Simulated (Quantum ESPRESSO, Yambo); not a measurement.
# Quasiparticle gap of CsH (Fm-3m) in Yambo, part 2 of 2

How does a plane-wave GW calculation on CsH (Fm-3m) run from the first input to the gap?

Quantum ESPRESSO 7.5 and Yambo 5.3.0; PBEsol and many-body steps on it, plane waves. Known limits of the many-body steps: not at the basis limit; no spin-orbit coupling.

So far. Step 3 (Bands along the symmetry lines): The gap is 2.149 eV, as in the run before at this level. Step 4 (Empty states on the mesh, 4×4×4 mesh, 152 bands): On this mesh the gap is 2.149 eV.

The database entry behind the starting cell differs from later determinations by our own check (0.1 to 0.3 % short, probably kX units), so it need not match the best structure at ambient conditions.

### 5. Conversion and set-up

This step: Yambo 5.3.0; conversion and set-up on PBEsol, plane waves, norm-conserving pseudopotentials.

The states are converted to the many-body program's format and the q mesh is built.

The run is started by

```sh
(cd o/x.save; p2y > p2y.log; mv SAVE ../..); yambo > setup.log
```

Log:

```text
 Yambo, version 5.3.0

 [02] CORE Variables Setup
 =========================

  [02.01] Unit cells
  ==================

  Cell kind             :  FCC
  Atoms in the cell     :  Cs  H
  number of Cs atoms    :  1
  number of H  atoms    :  1

  List of atomic masses
  Mass of Cs    :  132.9100
  Mass of H     :  1.008000

  List of atomic coordinates    : [cc]
  Cs1       :  0.000000  0.000000  0.000000  order 1
  H1       :  6.024447  6.024447  6.024447  order 2

  Alat factors          :  6.024447  6.024447  6.024447 [a.u.]
  Direct lattice volume :  437.3021 [a.u.]
  Direct lattice vectors:  A[ 1 ]  A[ 2 ]  A[ 3 ]
   A[ 1 ]: -0.000000  1.000000  1.000000  [iru]
  -0.000000  6.024447  6.024447  [cc]
   A[ 2 ]:  1.000000 -0.000000  1.000000  [iru]
   6.024447 -0.000000  6.024447  [cc]
   A[ 3 ]:  1.000000  1.000000 -0.000000  [iru]
   6.024447  6.024447 -0.000000  [cc]

  Recip. lattice volume :  0.567229 [a.u.]
  Recip. lattice vectors:  B[ 1 ]  B[ 2 ]  B[ 3 ]
   B[ 1 ]: -0.500000  0.500000  0.500000  [iku]
  -0.521474  0.521474  0.521474  [cc]
   B[ 2 ]:  0.500000 -0.500000  0.500000  [iku]
   0.521474 -0.521474  0.521474  [cc]
   B[ 3 ]:  0.500000  0.500000 -0.500000  [iku]
   0.521474  0.521474 -0.521474  [cc]

  [02.02] Symmetries
  ==================

  Inversion symmetry    : yes
  Spatial inversion     : yes
  Inversion index       :  25
  K-space Time-reversal : no
  Magnetic symmetries   : no
  Group table correct   : yes
  Symmetries units      :  [cc]

   [S  1]:   1.0000     -0.18994E-16 -0.18994E-16 -0.18994E-16   1.0000      0.18994E-16  0.18994E-16  0.18994E-16   1.0000
   [S  2]:  -1.0000      0.18994E-16 -0.18994E-16  0.18994E-16  -1.0000      0.18994E-16 -0.18994E-16 -0.18994E-16   1.0000
   [S  3]:  -1.0000     -0.18994E-16  0.18994E-16  0.18994E-16   1.0000     -0.18994E-16 -0.18994E-16  0.18994E-16  -1.0000
[...]
[... 36 further rows ...]
   [S 47]: -0.18994E-16   1.0000      0.18994E-16  0.18994E-16 -0.18994E-16  -1.0000       1.0000      0.18994E-16 -0.18994E-16
   [S 48]: -0.18994E-16  -1.0000     -0.18994E-16  0.18994E-16  0.18994E-16   1.0000       1.0000     -0.18994E-16  0.18994E-16

  [02.03] Reciprocal space
  ========================

  nG shells         :   317
  nG charge         :  30395
  nG WFs            :   4635
  nC WFs            :   3828
  G-vecs. in first 31 shells:  [ Number ]
     1    9   15   27   51   59   65   89  113
    137   169   181   229   259   283   307   331   339
    387   411   459   531   537   561   609   645   701
    725   749   821   869
  ...
  Shell energy in first 31 shells:  [ mHa ]
    0.00000      407.903      543.870      1087.74      1495.64      1631.61      2175.48      2583.38      2719.35
    3263.22      3671.12      4350.96      4758.87      4894.83      5438.70      5846.61      5982.57      6526.44
[...]
IBZ K-points                                      :   8
  BZ  K-points                                      :   64

  K/Q-points units:
  rlu = crystal or reduced units; cc = cartesian coordinates; iku = interal k-units

  K [1]          [rlu]:  0.000000  0.000000  0.000000
         WF components:   3767
  K [2]          [rlu]: -0.48926E-17 -0.48926E-17  0.25000
         WF components:   3762
  K [3]          [rlu]:  0.97851E-17  0.97851E-17 -0.50000
         WF components:   3798
  K [4]          [rlu]:  0.66107E-17  0.25000      0.25000
         WF components:   3767
  K [5]          [rlu]: -0.14221E-16  0.25000     -0.50000
         WF components:   3779
  [... 2 further k-points ...]
  K [8]          [rlu]:  0.250000 -0.500000 -0.250000
         WF components:   3828

  [02.05] Energies & Occupations
  ==============================

  [X] === General ===
  [X] Electronic Temperature                        :  0.000000  0.000000 [eV K]
  [X] Bosonic    Temperature                        :  0.000000  0.000000 [eV K]
  [X] Finite Temperature mode                       : no
  [X] El. density                                   :  0.15432E+24 [cm-3]
  [X] Fermi Level                                   :  3.261446 [eV]

  [X] === Gaps and Widths ===
  [X] Conduction Band Min                           :  2.149182 [eV]
  [X] Valence Band Max                              :  0.000000 [eV]
  [X] Filled Bands                                  :   5
  [X] Empty Bands                                   :    6  152
  [X] Direct Gap                                    :  2.149182 [eV]
  [X] Direct Gap localized at k                     :  3
  [X] Indirect Gap                                  :  2.149182 [eV]
  [X] Indirect Gap between kpts                     :  3  3
  [X] Last valence band width                       :  1.775611 [eV]
  [X] 1st conduction band width                     :  2.995424 [eV]

  E @ K [1]:  [eV]
  -21.45331  -7.88570  -7.88570  -7.88570  -1.77561   5.14461   5.14461   5.14461
    5.81364   6.91804   6.91804   8.24602   9.15496   9.15496   9.15496  14.53428
  occ @ K [1]
   2.000000  2.000000  2.000000  2.000000  2.000000  0.000000  0.000000  0.000000
[...]
E @ K [2]:  [eV]
[...]
occ @ K [2]
[...]
E @ K [3]:  [eV]
[...]
occ @ K [3]
[...]
E @ K [4]:  [eV]
[...]
occ @ K [4]
[...]
E @ K [5]:  [eV]
[...]
occ @ K [5]
[...]
[... 2 further k-points ...]
  E @ K [8]:  [eV]
[...]
occ @ K [8]
   2.000000  2.000000  2.000000  2.000000  2.000000  0.000000  0.000000  0.000000
   0.000000  0.000000  0.000000  0.000000  0.000000  0.000000  0.000000  0.000000

 [03] Transferred momenta grid and indexing
 ==========================================

 IBZ Q-points                                      :   8
 BZ  Q-points                                      :   64

 K/Q-points units:
 rlu = crystal or reduced units; cc = cartesian coordinates; iku = interal k-units

 Q [1]          [rlu]:  0.000000  0.000000  0.000000
 Q [2]          [rlu]: -0.48926E-17 -0.48926E-17  0.25000
 Q [3]          [rlu]:  0.97851E-17  0.97851E-17 -0.50000
[...]
Q [7]          [rlu]: -0.13221E-16 -0.50000     -0.50000
 Q [8]          [rlu]:  0.250000 -0.500000 -0.250000

  [03.01] X indexes
  =================

   [03.01.01] Sigma indexes
   ========================

 [06] Game Over & Game summary
```

### 6. Screening and self-energy, 4×4×4 mesh, 152 bands, screening to 163.3 eV

Now the one-shot GW correction: screening in the RPA, then the self-energy of the levels asked for.

This step: G0W0 on PBEsol, plane waves, norm-conserving pseudopotentials.

Input file gw1.in:

```
HF_and_locXC
gw0
dyson
ppa
em1d
rim_cut
RandQpts= 1000000
RandGvec= 1 RL
EXXRLvcs= 64 Ry
VXCRLvcs= 256 Ry
Chimod= "HARTREE"
% BndsRnXp
 1 | 152 |
%
NGsBlkXp= 12 Ry
% LongDrXp
 1 | 1 | 1 |
%
% GbndRnge
 1 | 152 |
%
DysSolver= "n"
ExtendOut
PPAPntXp= 27.21138 eV
% QPkrange
 1 | 8 | 2 | 10 |
%
```

The run is started by

```sh
OMP_NUM_THREADS=1 mpirun -n 4 yambo -F gw1.in -J gw1 -C gw1 > gw1.log
```

Log:

```text
 Yambo, version 5.3.0

 [02] CORE Variables Setup
 =========================

  [... cell, symmetries and grids as in the set-up ...]

  [02.05] Energies & Occupations
  ==============================

  [X] === General ===
  [X] Electronic Temperature                        :  0.000000  0.000000 [eV K]
  [X] Bosonic    Temperature                        :  0.000000  0.000000 [eV K]
  [X] Finite Temperature mode                       : no
  [X] El. density                                   :  0.15432E+24 [cm-3]
  [X] Fermi Level                                   :  3.261446 [eV]

  [X] === Gaps and Widths ===
  [X] Conduction Band Min                           :  2.149182 [eV]
  [X] Valence Band Max                              :  0.000000 [eV]
  [X] Filled Bands                                  :   5
  [X] Empty Bands                                   :    6  152
  [X] Direct Gap                                    :  2.149182 [eV]
  [X] Direct Gap localized at k                     :  3
  [X] Indirect Gap                                  :  2.149182 [eV]
  [X] Indirect Gap between kpts                     :  3  3
  [X] Last valence band width                       :  1.775611 [eV]
  [X] 1st conduction band width                     :  2.995424 [eV]

 [03] Transferred momenta grid and indexing
 ==========================================

 IBZ Q-points                                      :   8
 BZ  Q-points                                      :   64

 K/Q-points units:
 rlu = crystal or reduced units; cc = cartesian coordinates; iku = interal k-units

 Q [1]          [rlu]:  0.000000  0.000000  0.000000
 Q [2]          [rlu]: -0.48926E-17 -0.48926E-17  0.25000
 Q [3]          [rlu]:  0.97851E-17  0.97851E-17 -0.50000
 Q [4]          [rlu]:  0.66107E-17  0.25000      0.25000
 Q [5]          [rlu]:  0.78423E-17  0.25000      0.50000
 Q [6]          [rlu]:  0.97851E-17  0.25000     -0.25000
 Q [7]          [rlu]: -0.13221E-16 -0.50000     -0.50000
 Q [8]          [rlu]:  0.250000 -0.500000 -0.250000

 [04] Coloumb potential Random Integration (RIM)
 ===============================================

  [04.01] RIM initialization
  ==========================

  * Diagonal components only detected *

  8 x (sBL volume)        :  0.070904 [a.u.]
  sBZ random points       :  1000000
  Points outside the sBZ  :   7968281
  RL volume               :  0.567229 [a.u.]
  Integrated volume       :  0.569486 [a.u.]

  [04.02] RIM integrals
  =====================

  Gamma point sphere radius             :  0.075077 [a.u.]
  Points outside the sphere             :   800476
  [Int_sBZ(q=0) 1/q^2]*(Vol_sBZ)^(-1/3) =:  7.776341
                                 should be <:  7.795600

  Summary of Coulomb integrals for non-metallic bands |Q|[au] RIM/Bare

  Q [1] 0.100000E-4 0.997530 * Q [2] 0.225805 1.070250
  Q [4] 0.260737 1.068048 * Q [6] 0.368738 1.029370
  Q [5] 0.432383 1.023545 * Q [3] 0.451610 1.020007
  Q [7] 0.521474 1.016898 * Q [8] 0.583026 1.014037

 [05] Dipoles
 ============

  [05.01] Setup: observables and procedures
  =========================================

 [06] Dynamic Dielectric Matrix (PPA)
 ====================================

 [WR./gw1//ndb.pp]---------------------------------------------------------------
  Brillouin Zone Q/K grids (IBZ/BZ)                :    8   64    8   64
  RL vectors                                       :   4645 [WF]
  Coulomb cutoff potential                         : none
  Electronic Temperature                           :  0.000000 [K]
  Bosonic    Temperature                           :  0.000000 [K]
  PPA    diel. fun.  energies                      : Perdew, Burke & Ernzerhof SOL(X)+Perdew, Burke & Ernzerhof SOL(C)
  wavefunctions                                    : Perdew, Burke & Ernzerhof SOL(X)+Perdew, Burke & Ernzerhof SOL(C)
  Global Gauge                                     : length
  X matrix size                                    :   339
  X band range                                     :    1  152
  X e/h energy range                               : -1.000000 -1.000000 [eV]
  X Time ordering                                  : R
  X Hxc Kernel                                     : HARTREE
  X Drude frequency                                :  0.000000  0.000000
  X poles                                          :  100.0000 [o/o]
  RL vectors in the sum                            :   4645
  [r,Vnl] included                                 : yes
  Field direction                                  :  0.577350E-5  0.577350E-5  0.577350E-5
  BZ energy Double Grid                            : no
  BZ energy DbGd points                            : 0
  BZ Q point size factor                           : -1.000000
  X Optical Averaged directions                    : none

 [07] Local Exchange-Correlation + Non-Local Fock
 ================================================

 [VXC] Plane waves :  30395
 [EXS] Plane waves :   3839

 QP @ state[ 1 ] K range:   1   8
 QP @ state[ 1 ] b range:   2  10

 [xc] Functional : Perdew, Burke & Ernzerhof SOL(X)+Perdew, Burke & Ernzerhof SOL(C)
 [xc] LIBXC used to calculate xc functional
  PP Number of Atomic Species                      :  2
  NLCC RL compoments                               :  30395
  PP Number of Atomic Species                      :  2
  NLCC RL compoments                               :  30395

 [xc] E_xc :  -3.484483 [Ha]
      E_xc :  -6.968966 [Ry]

  Local XC kind (lXC) : Perdew, Burke & Ernzerhof SOL(X)+Perdew, Burke & Ernzerhof SOL(C)
  Non-Local XC kind (nlXC) : Hartree-Fock

  Corrections @ K [1] :  [eV]
 <2|nlXC|2> = -17.51170 -0.62535E-17 <2|lXC|2> = -13.08323  0.000000
 <3|nlXC|3> = -17.51160  0.24407E-17 <3|lXC|3> = -13.08323  0.18882E-15
 <4|nlXC|4> = -17.51167 -0.64857E-18 <4|lXC|4> = -13.08323 -0.18882E-15
 <5|nlXC|5> = -11.95091 -0.18586E-16 <5|lXC|5> = -8.356704 -0.18882E-15
 <6|nlXC|6> = -3.374693  0.36676E-18 <6|lXC|6> = -7.905344  0.94408E-16
 <7|nlXC|7> = -3.374895  0.19240E-17 <7|lXC|7> = -7.905344 -0.23602E-16
 <8|nlXC|8> = -3.374832  0.36402E-18 <8|lXC|8> = -7.905344  0.000000
 <9|nlXC|9> = -4.344593 -0.23059E-17 <9|lXC|9> = -8.410412 -0.94408E-16
 <10|nlXC|10> = -4.128550 -0.47670E-18 <10|lXC|10> = -9.073639  0.000000

  Corrections @ K [2] :  [eV]
 <2|nlXC|2> = -17.14095  0.15394E-16 <2|lXC|2> = -12.49522  0.000000
[...]
Corrections @ K [3] :  [eV]
[...]
Corrections @ K [4] :  [eV]
[...]
Corrections @ K [5] :  [eV]
[...]
[... 2 further k-points ...]
  Corrections @ K [8] :  [eV]
[...]
<6|nlXC|6> = -3.077870  0.29791E-18 <6|lXC|6> = -7.181447 -0.59005E-17
 <7|nlXC|7> = -3.077952  0.64988E-18 <7|lXC|7> = -7.181447  0.000000
 <8|nlXC|8> = -3.225011  0.32424E-18 <8|lXC|8> = -7.507436 -0.29503E-16
 <9|nlXC|9> = -5.018234 -0.75421E-18 <9|lXC|9> = -10.18519 -0.14161E-15
 <10|nlXC|10> = -2.892171  0.73617E-19 <10|lXC|10> = -7.906732  0.59005E-16

  [07.01] Hartree-Fock occupations report
  =======================================

  [Hartree-Fock] === General ===
  [Hartree-Fock] Electronic Temperature             :  0.000000  0.000000 [eV K]
  [Hartree-Fock] Bosonic    Temperature             :  0.000000  0.000000 [eV K]
  [Hartree-Fock] Finite Temperature mode            : no
  [Hartree-Fock] El. density                        :  0.15432E+24 [cm-3]
  [Hartree-Fock] Fermi Level                        :  3.261446 [eV]

  [Hartree-Fock] === Gaps and Widths ===
  [Hartree-Fock] Conduction Band Min                :  5.840840 [eV]
  [Hartree-Fock] Valence Band Max                   : -3.250215 [eV]
  [Hartree-Fock] Filled Bands                       :   5
  [Hartree-Fock] Empty Bands                        :    6  152
  [Hartree-Fock] Direct Gap                         :  9.091056 [eV]
  [Hartree-Fock] Direct Gap localized at k          :  3
  [Hartree-Fock] Indirect Gap                       :  9.091056 [eV]
  [Hartree-Fock] Indirect Gap between kpts          :  3  3
  [Hartree-Fock] Last valence band width            :  2.119602 [eV]
  [Hartree-Fock] 1st conduction band width          :  3.834416 [eV]

 [08] Dyson equation: Newton solver
 ==================================

  [08.01] G0W0 (W PPA)
  ====================

  [  GW  ] Bands range     :    1  152
  [GW/PPA] G damping       :  0.100000 [eV]

  QP @ state[ 1 ] K range:   1   8
  QP @ state[ 1 ] b range:   2  10

   Sc/G bands                                       :    1  152
   Sc/G damping                                     :  0.100000 ev
   Sc bands terminator                              : no
   Sx RL components                                 :   3839

   QP @ state[ 1 ] K range                          :   1   8
   QP @ state[ 1 ] b range                          :   2  10
   GF energies kind                                 : Perdew, Burke & Ernzerhof SOL(X)+Perdew, Burke & Ernzerhof SOL(C)
   GF WF`s kind                                     : Perdew, Burke & Ernzerhof SOL(X)+Perdew, Burke & Ernzerhof SOL(C)
   Xs energies kind                                 : Perdew, Burke & Ernzerhof SOL(X)+Perdew, Burke & Ernzerhof SOL(C)
   Xs WF`s kind                                     : Perdew, Burke & Ernzerhof SOL(X)+Perdew, Burke & Ernzerhof SOL(C)

 [11] Game Over & Game summary
```

Numbers from this step:

```
G0W0 gap on the mesh                         : 4.309 eV
starting gap on the mesh                     : 2.149 eV
k of the valence top                         : 0, 0, -0.5
k of the conduction bottom                   : 0, 0, -0.5
least direct G0W0 gap on the computed points : 4.309 eV
Z at the valence top                         : 0.7970
Z at the conduction bottom                   : 0.8489
```

The gap on the mesh goes from 2.15 eV to 4.31 eV, a correction of +2.16 eV.

Limits: finite bands, cutoff and mesh; no spin-orbit coupling. v1 is the top filled band, c1 the lowest empty one. Levels before and after the correction, in eV, zero at the valence-band top of each column:

```tsv
	conduction bottom	valence top
Kohn-Sham	2.15	0.00
G0W0	4.31	0.00
```

```tsv
	level	energy (eV)
Kohn-Sham	(0 0 -0.5) v4	-8.732
Kohn-Sham	(0 0 -0.5) v3-v2	-7.980
Kohn-Sham	(0 0 -0.5) v1	0.000
Kohn-Sham	(0 0 -0.5) c1	2.149
Kohn-Sham	(0 0 -0.5) c2-c3	4.683
Kohn-Sham	(0 0 -0.5) c4	7.055
G0W0	(0 0 -0.5) v4	-9.159
G0W0	(0 0 -0.5) v3-v2	-8.384
G0W0	(0 0 -0.5) v1	0.000
G0W0	(0 0 -0.5) c1	4.309
G0W0	(0 0 -0.5) c2-c3	7.123
G0W0	(0 0 -0.5) c4	9.221
```

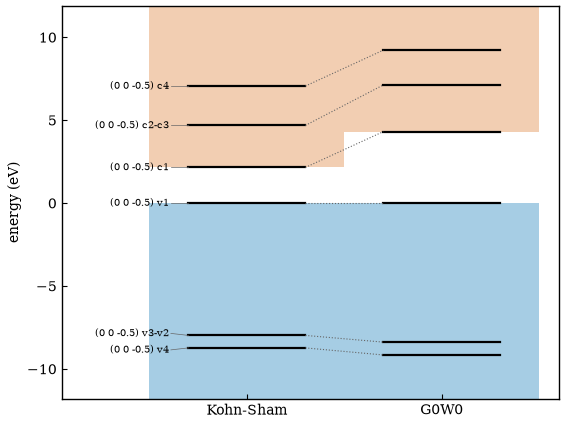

Levels before and after the correction. Shaded: valence and conduction bands.

### 7. Where the time went

Times are wall times on the hardware named with each run, good to a factor of about two.

```tsv
step	time	memory (GiB)
ground state	3.6 s	0.25
bands along the symmetry lines	5.6 s	0.22
empty states on the mesh	12 s	0.4
```

### 8. Outcome

| Quantity | Value |
| --- | --- |
| PBEsol gap | 2.15 eV, direct |
| G0W0 gap on the mesh | 4.31 eV |
| GW settings | 4×4×4 mesh, 152 bands, screening to 163.3 eV, Godby-Needs plasmon pole |
| known limits | not at the basis limit; no spin-orbit coupling |

G0W0 moves the gap on the mesh from 2.15 eV to 4.31 eV (+2.16 eV), with Z of 0.80 and 0.85 at the edges. The dearest step here is «screening and self-energy». Bands and cutoff are finite, so the gap is not at the basis limit. The miss can reach some tenths of an eV and take either sign; the mesh is an error of its own. The many-body steps are scalar-relativistic: spin-orbit coupling is not in them.

[Paths, hosts, dates, memory and timing lines, banners, echoed tables and standing remarks are left out of the program output.]

[Logs are printed without paths, hosts, clocks, repeated set-up lines and the standing remarks that a program may print on its own settings, such as how far it seeks lower states.]

[Runs of the session that timed out or met a known fault of the program may be left out.]

[Hosts, paths, dates, database ids (printed as entryN), source tags and the programs' standing remarks are cut or masked in the printed files.]
